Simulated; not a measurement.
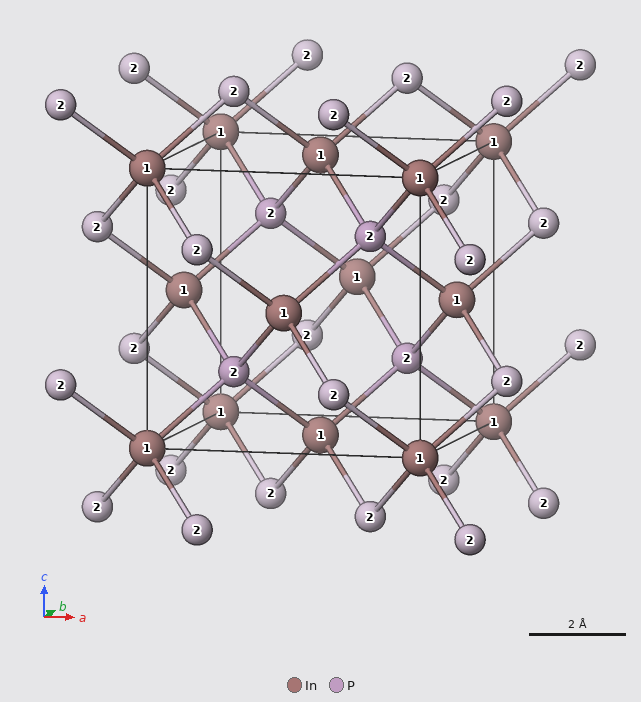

Fig. 1: The structure as given in the input (ball-and-stick view of the cell 4 times as large as that of the calculation, set on its symmetry axes, seen slightly off an axis; neighbours outside the cell are drawn fainter; atoms are numbered from 1 in the order of the input). Near neighbours in the crystal (not all of them lie inside the picture): In has 4 P at 2.57 Å; P has 4 In at 2.57 Å.

# Phonon calculation, with input and output: InP (part 1 of 2)

The run: phonon calculation of InP (F-43m, 2 atoms in the cell). Method and program: DFT, PBEsol, all-electron LAPW, scalar-relativistic; harmonic phonons by finite displacements, no spin polarisation.

The structure derives from an entry of the Crystallography Open Database. Its volume is 1.03 times that of the source entry. It belongs to a series of runs on one base structure; here: volume scaled by 1.030. Figures and captions count atoms from 1; the log counts them from 0 in places.

**Input file**
```yaml
crystal:
  lattice:
    - [0.0, 2.9683425247, 2.9683425247]
    - [2.9683425247, 0.0, 2.9683425247]
    - [2.9683425247, 2.9683425247, 0.0]
  atoms:
    - { symbol: In, position: [0.0, 0.0, 0.0] }
    - { symbol: P, position: [0.75, 0.75, 0.75] }
kpoints:
  mp_grid: { grid: [8, 8, 8] }
scf:
  occupations: { method: fixed }
hamiltonian:
  xc: pbesol
  pseudopotentials: { kind: all_electron, lapw: { basis_error: 0.0005 } }
phonons:
  qmesh: [2, 2, 2]
  qpath:
    path:
      - [0.0, 0.0, 0.0]
      - [-0.5, -0.5, 0.0]
      - [-0.375, -0.375, 0.25]
      - [-0.375, 0.0, 0.375]
      - [0.0, 0.0, 0.0]
      - [0.0, 0.0, 0.5]
      - [-0.5, -0.25, 0.25]
      - [-0.5, -0.5, 0.0]
    npoints: 6
  temperatures: { t_min: 0, t_max: 1000, t_step: 100 }
```

Machine: 2 threads of Arm Neoverse V2, 24 GiB of memory available, shared host.

Run as:
```bash
dft run input.yaml --threads 2 --pin off --max-ram 5120MiB --backend cpu --events-out ev --progress --plain --runs-dir out
```

**What the program printed**
```
LAPW: plane waves up to 8.556 Å⁻¹, error target 5.0e-4 eV per atom; small_component_spin mean_spin; P in spheres of 1.095 Å, 13 of its electrons in bands, Dirac shells []; In in spheres of 1.398 Å, 21 of its electrons in bands, Dirac shells [] (how accurate: hamiltonian.pseudopotentials.lapw.basis_error, Limitations)
Engine: dft, aarch64-unknown-linux-gnu
Pseudopotentials: kind: all_electron
Pseudopotential: In, LAPW, valence charge 21, lapw/all_electron/scalar/gaussian/In, Koelling and Harmon's equation, gaussian nucleus
Pseudopotential: P, LAPW, valence charge 13, lapw/all_electron/scalar/gaussian/P, Koelling and Harmon's equation, gaussian nucleus
Functional definition: PBEsol
  exchange = pbesol_x
  correlation = pbesol_c
davidson cushion auto → on  (no smearing: the cushion is to keep the highest requested band from converging to the state above it; pin scf.eigensolver.cushion to override)
Crystal: 4 atoms, lattice volume = 104.617 Å³
Basis set: ecut = 278.930307691713 eV, 1093 PW (Γ), FFT grids on a1, a2, −a1+a2+a3, exchange–correlation at level 2
Bands: 41, of which v1, the nominal top of the filled ones, is band 34 counted from 1 (33 counted from 0)
Symmetry: 16 space group operations
k-points: 39 of 256 (time reversal used)
Non-local potential: In, projectors of the file, none
Non-local potential: P, projectors of the file, none
Initial density: superposition of atomic densities (chi_scale 0.1, normalization cell, long waves kept (reshape's long-wave potential 0.00 eV rms))
Initial wavefunctions: plane waves of lowest kinetic energy (no species holds an atomic orbital)
Functional: x = pbesol(κ = 0.804, μ = 0.12345679012345678), c = pbesol(β = 0.046)
iter 1 solved again at ethr=3.30e-3 eV; its pass at ethr=1.00e-1 eV (dr2=2.24e0 eV) is discarded
SCF iter   1: F=—  HF=-338535.412330 eV  |F-HF|=—  |Δ(HF+E_count)|=         —  Δρ=3.40e-2  dr2=2.25e0  ethr=3.30e-3  ⟨swp⟩=2.0  Hψ=10678  notcnv=0
preconditioner: auto → Resta (q_TF=auto, 2.539 Å⁻¹)  ε∞=3.5  [insulator: Δε(μ)=0.838 eV  Ē_g=13.711 eV  n_scr=28 (ndim 8)  ℏωp=21.8 eV  f_vac=0.054  ε∞_Penn≈3.5]
SCF iter   2: F=—  HF=-338534.722484 eV  |F-HF|=—  |Δ(HF+E_count)|=   6.90e-1  Δρ=1.57e-2  dr2=3.81e-1  ethr=3.30e-3  ⟨swp⟩=2.5  Hψ=4745  notcnv=0
SCF iter   3: F=—  HF=-338534.638409 eV  |F-HF|=—  |Δ(HF+E_count)|=   8.41e-2  Δρ=6.66e-3  dr2=6.68e-2  ethr=5.61e-4  ⟨swp⟩=2.1  Hψ=4723  notcnv=0  defer=1
iter 4 solved again at ethr=8.45e-6 eV; its pass at ethr=9.83e-5 eV (dr2=5.75e-3 eV) is discarded
SCF iter   4: F=—  HF=-338534.631776 eV  |F-HF|=—  |Δ(HF+E_count)|=         —  Δρ=1.87e-3  dr2=5.71e-3  ethr=8.45e-6  ⟨swp⟩=2.0  Hψ=8338  notcnv=0
the basis was enlarged: its passes take 761.9 KiB over the memory plan, 2 of 2 planned eigensolver slots
SCF iter   5: F=—  HF=-338534.630188 eV  |F-HF|=—  |Δ(HF+E_count)|=   1.59e-3  Δρ=6.18e-4  dr2=5.88e-4  ethr=8.40e-6  ⟨swp⟩=3.0  Hψ=4848  notcnv=0
SCF iter   6: F=—  HF=-338534.630775 eV  |F-HF|=—  |Δ(HF+E_count)|=   5.86e-4  Δρ=1.79e-4  dr2=5.17e-5  ethr=8.65e-7  ⟨swp⟩=3.3  Hψ=5235  notcnv=0
SCF iter   7: F=—  HF=-338534.630841 eV  |F-HF|=—  |Δ(HF+E_count)|=   6.66e-5  Δρ=3.35e-5  dr2=1.59e-6  ethr=7.60e-8  ⟨swp⟩=3.9  Hψ=5382  notcnv=0
SCF iter   8: F=—  HF=-338534.630844 eV  |F-HF|=—  |Δ(HF+E_count)|=   2.32e-6  Δρ=6.80e-6  dr2=6.47e-8  ethr=2.34e-9  ⟨swp⟩=4.0  Hψ=5381  notcnv=0
SCF iter   9: F=—  HF=-338534.630844 eV  |F-HF|=—  |Δ(HF+E_count)|=   2.17e-8  Δρ=1.15e-6  dr2=1.71e-9  ethr=9.51e-11  ⟨swp⟩=3.3  Hψ=5229  notcnv=0
SCF iter  10: F=-338534.630844 eV  HF=-338534.630844 eV  |F-HF|=1.16e-10  |Δ(HF+E_count)|=  1.75e-10  Δρ=3.70e-7  dr2=2.16e-10  ethr=4.80e-12 (applied; sched 2.51e-12)  ⟨swp⟩=3.3  Hψ=5174  notcnv=0
SCF 1 converged in 10 iterations: F = -338534.630844 eV  dr2 = 2.16e-10
Symmetry: 1 space group operations
k-points: 132 of 256 (time reversal used)
Initial density: handed on by an earlier stage of this run
Initial wavefunctions: plane waves of lowest kinetic energy (no species holds an atomic orbital; no wavefunctions were taken with the density)
iter 1 solved again at ethr=1.76e-7 eV; its pass at ethr=1.00e-1 eV (dr2=1.19e-4 eV) is discarded
SCF iter   1: F=—  HF=-338534.630481 eV  |F-HF|=—  |Δ(HF+E_count)|=         —  Δρ=2.51e-4  dr2=1.03e-4  ethr=1.76e-7  ⟨swp⟩=5.9  Hψ=46565  notcnv=0
preconditioner: auto → Resta (q_TF=auto, 2.539 Å⁻¹)  ε∞=3.4  [insulator: Δε(μ)=0.398 eV  Ē_g=14.151 eV  n_scr=28 (ndim 8)  ℏωp=21.8 eV  f_vac=0.144  ε∞_Penn≈3.4]
SCF iter   2: F=—  HF=-338534.630457 eV  |F-HF|=—  |Δ(HF+E_count)|=   2.37e-5  Δρ=1.24e-4  dr2=2.03e-5  ethr=1.51e-7  ⟨swp⟩=2.9  Hψ=16219  notcnv=0
iter 3 solved again at ethr=2.44e-9 eV; its pass at ethr=2.98e-8 eV (dr2=1.66e-6 eV) is discarded
SCF iter   3: F=—  HF=-338534.630455 eV  |F-HF|=—  |Δ(HF+E_count)|=   2.86e-6  Δρ=3.70e-5  dr2=1.66e-6  ethr=2.44e-9  ⟨swp⟩=2.0  Hψ=29024  notcnv=0  defer=1
SCF iter   4: F=—  HF=-338534.630455 eV  |F-HF|=—  |Δ(HF+E_count)|=   7.42e-8  Δρ=7.87e-6  dr2=1.10e-7  ethr=2.44e-9  ⟨swp⟩=3.0  Hψ=16780  notcnv=0  defer=1
SCF iter   5: F=—  HF=-338534.630455 eV  |F-HF|=—  |Δ(HF+E_count)|=   3.02e-8  Δρ=2.23e-6  dr2=9.06e-9  ethr=1.61e-10  ⟨swp⟩=3.0  Hψ=17393  notcnv=0
SCF iter   6: F=—  HF=-338534.630455 eV  |F-HF|=—  |Δ(HF+E_count)|=   9.08e-9  Δρ=9.07e-7  dr2=1.49e-9  ethr=1.33e-11  ⟨swp⟩=3.0  Hψ=17748  notcnv=0
SCF iter   7: F=-338534.630455 eV  HF=-338534.630455 eV  |F-HF|=1.75e-10  |Δ(HF+E_count)|=   2.56e-9  Δρ=3.70e-7  dr2=2.11e-10  ethr=4.59e-12 (applied; sched 2.19e-12)  ⟨swp⟩=3.0  Hψ=16949  notcnv=0
SCF 2 converged in 7 iterations: F = -338534.630455 eV  dr2 = 2.11e-10
iter 1 solved again at ethr=3.69e-7 eV; its pass at ethr=1.00e-1 eV (dr2=2.51e-4 eV) is discarded
SCF iter   1: F=—  HF=-338534.630499 eV  |F-HF|=—  |Δ(HF+E_count)|=         —  Δρ=3.26e-4  dr2=2.40e-4  ethr=3.69e-7  ⟨swp⟩=5.5  Hψ=46016  notcnv=0
preconditioner: auto → Resta (q_TF=auto, 2.539 Å⁻¹)  ε∞=3.4  [insulator: Δε(μ)=0.398 eV  Ē_g=14.151 eV  n_scr=28 (ndim 8)  ℏωp=21.8 eV  f_vac=0.143  ε∞_Penn≈3.4]
SCF iter   2: F=—  HF=-338534.630436 eV  |F-HF|=—  |Δ(HF+E_count)|=   6.33e-5  Δρ=1.56e-4  dr2=4.59e-5  ethr=3.53e-7  ⟨swp⟩=3.0  Hψ=16396  notcnv=0
iter 3 solved again at ethr=3.01e-9 eV; its pass at ethr=6.76e-8 eV (dr2=2.05e-6 eV) is discarded
SCF iter   3: F=—  HF=-338534.630424 eV  |F-HF|=—  |Δ(HF+E_count)|=   1.17e-5  Δρ=4.07e-5  dr2=2.05e-6  ethr=3.01e-9  ⟨swp⟩=2.0  Hψ=29322  notcnv=0
SCF iter   4: F=—  HF=-338534.630424 eV  |F-HF|=—  |Δ(HF+E_count)|=   6.62e-8  Δρ=8.81e-6  dr2=1.10e-7  ethr=3.01e-9  ⟨swp⟩=2.7  Hψ=16126  notcnv=0
SCF iter   5: F=—  HF=-338534.630424 eV  |F-HF|=—  |Δ(HF+E_count)|=   3.02e-8  Δρ=3.32e-6  dr2=1.37e-8  ethr=1.62e-10  ⟨swp⟩=3.0  Hψ=16676  notcnv=0
SCF iter   6: F=—  HF=-338534.630424 eV  |F-HF|=—  |Δ(HF+E_count)|=   1.29e-8  Δρ=1.05e-6  dr2=1.75e-9  ethr=2.01e-11  ⟨swp⟩=3.0  Hψ=17725  notcnv=0
SCF iter   7: F=-338534.630424 eV  HF=-338534.630424 eV  |F-HF|=5.24e-10  |Δ(HF+E_count)|=   2.56e-9  Δρ=4.20e-7  dr2=2.06e-10  ethr=4.58e-12 (applied; sched 2.57e-12)  ⟨swp⟩=3.0  Hψ=16931  notcnv=0
SCF 3 converged in 7 iterations: F = -338534.630424 eV  dr2 = 2.06e-10
Basis set: ecut = 278.930307691713 eV, 1105 PW (Γ), FFT grids on a1, a2, −a2+a3, exchange–correlation at level 2
Symmetry: 12 space group operations
k-points: 35 of 256 (time reversal used)
iter 1 solved again at ethr=3.30e-3 eV; its pass at ethr=1.00e-1 eV (dr2=2.24e0 eV) is discarded
SCF iter   1: F=—  HF=-338535.412334 eV  |F-HF|=—  |Δ(HF+E_count)|=         —  Δρ=3.40e-2  dr2=2.25e0  ethr=3.30e-3  ⟨swp⟩=2.0  Hψ=9555  notcnv=0
preconditioner: auto → Resta (q_TF=auto, 2.539 Å⁻¹)  ε∞=3.5  [insulator: Δε(μ)=0.838 eV  Ē_g=13.697 eV  n_scr=28 (ndim 8)  ℏωp=21.8 eV  f_vac=0.054  ε∞_Penn≈3.5]
SCF iter   2: F=—  HF=-338534.722595 eV  |F-HF|=—  |Δ(HF+E_count)|=   6.90e-1  Δρ=1.57e-2  dr2=3.81e-1  ethr=3.30e-3  ⟨swp⟩=2.6  Hψ=4261  notcnv=0  defer=1
SCF iter   3: F=—  HF=-338534.638432 eV  |F-HF|=—  |Δ(HF+E_count)|=   8.42e-2  Δρ=6.66e-3  dr2=6.69e-2  ethr=5.61e-4  ⟨swp⟩=2.1  Hψ=4237  notcnv=0  defer=1
iter 4 solved again at ethr=8.46e-6 eV; its pass at ethr=9.84e-5 eV (dr2=5.75e-3 eV) is discarded
SCF iter   4: F=—  HF=-338534.631779 eV  |F-HF|=—  |Δ(HF+E_count)|=         —  Δρ=1.87e-3  dr2=5.72e-3  ethr=8.46e-6  ⟨swp⟩=2.0  Hψ=7484  notcnv=0
the basis was enlarged: its passes take 761.9 KiB over the memory plan, 2 of 2 planned eigensolver slots
SCF iter   5: F=—  HF=-338534.630187 eV  |F-HF|=—  |Δ(HF+E_count)|=   1.59e-3  Δρ=6.19e-4  dr2=5.90e-4  ethr=8.41e-6  ⟨swp⟩=2.9  Hψ=4340  notcnv=0
SCF iter   6: F=—  HF=-338534.630775 eV  |F-HF|=—  |Δ(HF+E_count)|=   5.87e-4  Δρ=1.79e-4  dr2=5.21e-5  ethr=8.67e-7  ⟨swp⟩=3.3  Hψ=4693  notcnv=0
SCF iter   7: F=—  HF=-338534.630841 eV  |F-HF|=—  |Δ(HF+E_count)|=   6.69e-5  Δρ=3.36e-5  dr2=1.60e-6  ethr=7.66e-8  ⟨swp⟩=3.7  Hψ=4818  notcnv=0
SCF iter   8: F=—  HF=-338534.630844 eV  |F-HF|=—  |Δ(HF+E_count)|=   2.32e-6  Δρ=6.83e-6  dr2=6.52e-8  ethr=2.36e-9  ⟨swp⟩=3.8  Hψ=4803  notcnv=0
SCF iter   9: F=—  HF=-338534.630844 eV  |F-HF|=—  |Δ(HF+E_count)|=   2.25e-8  Δρ=1.16e-6  dr2=1.72e-9  ethr=9.58e-11  ⟨swp⟩=3.2  Hψ=4681  notcnv=0
SCF iter  10: F=-338534.630844 eV  HF=-338534.630844 eV  |F-HF|=1.16e-10  |Δ(HF+E_count)|=  8.15e-10  Δρ=3.73e-7  dr2=2.20e-10  ethr=4.73e-12 (applied; sched 2.53e-12)  ⟨swp⟩=3.1  Hψ=4637  notcnv=0
SCF 4 converged in 10 iterations: F = -338534.630844 eV  dr2 = 2.20e-10
Symmetry: 2 space group operations
k-points: 78 of 256 (time reversal used)
iter 1 solved again at ethr=1.92e-7 eV; its pass at ethr=1.00e-1 eV (dr2=1.30e-4 eV) is discarded
SCF iter   1: F=—  HF=-338534.630483 eV  |F-HF|=—  |Δ(HF+E_count)|=         —  Δρ=2.52e-4  dr2=1.18e-4  ethr=1.92e-7  ⟨swp⟩=5.5  Hψ=27336  notcnv=0
preconditioner: auto → Resta (q_TF=auto, 2.539 Å⁻¹)  ε∞=3.4  [insulator: Δε(μ)=0.397 eV  Ē_g=14.140 eV  n_scr=28 (ndim 8)  ℏωp=21.8 eV  f_vac=0.145  ε∞_Penn≈3.4]
SCF iter   2: F=—  HF=-338534.630457 eV  |F-HF|=—  |Δ(HF+E_count)|=   2.58e-5  Δρ=1.25e-4  dr2=2.08e-5  ethr=1.74e-7  ⟨swp⟩=3.0  Hψ=9711  notcnv=0
SCF iter   3: F=—  HF=-338534.630454 eV  |F-HF|=—  |Δ(HF+E_count)|=   3.00e-6  Δρ=4.17e-5  dr2=2.31e-6  ethr=3.06e-8  ⟨swp⟩=3.0  Hψ=9850  notcnv=0
iter 4 solved again at ethr=2.78e-10 eV; its pass at ethr=3.40e-9 eV (dr2=1.89e-7 eV) is discarded
SCF iter   4: F=—  HF=-338534.630454 eV  |F-HF|=—  |Δ(HF+E_count)|=   1.14e-8  Δρ=9.24e-6  dr2=1.89e-7  ethr=2.78e-10  ⟨swp⟩=2.0  Hψ=17102  notcnv=0
SCF iter   5: F=—  HF=-338534.630454 eV  |F-HF|=—  |Δ(HF+E_count)|=   1.46e-9  Δρ=3.33e-6  dr2=2.42e-8  ethr=2.78e-10  ⟨swp⟩=3.0  Hψ=9970  notcnv=0
SCF iter   6: F=—  HF=-338534.630454 eV  |F-HF|=—  |Δ(HF+E_count)|=   4.77e-9  Δρ=1.74e-6  dr2=5.04e-9  ethr=3.56e-11  ⟨swp⟩=3.0  Hψ=10224  notcnv=0
SCF iter   7: F=-338534.630454 eV  HF=-338534.630454 eV  |F-HF|=4.66e-10  |Δ(HF+E_count)|=   4.07e-9  Δρ=4.31e-7  dr2=3.04e-10  ethr=7.42e-12  ⟨swp⟩=3.1  Hψ=10562  notcnv=0
SCF 5 converged in 7 iterations: F = -338534.630454 eV  dr2 = 3.04e-10
iter 1 solved again at ethr=1.94e-7 eV; its pass at ethr=1.00e-1 eV (dr2=1.32e-4 eV) is discarded
```

The PBEsol phonon run behind this took 8.3 min of wall time on 2 threads of Arm Neoverse V2. The machine was shared, so the time is rough. The program was a development build.
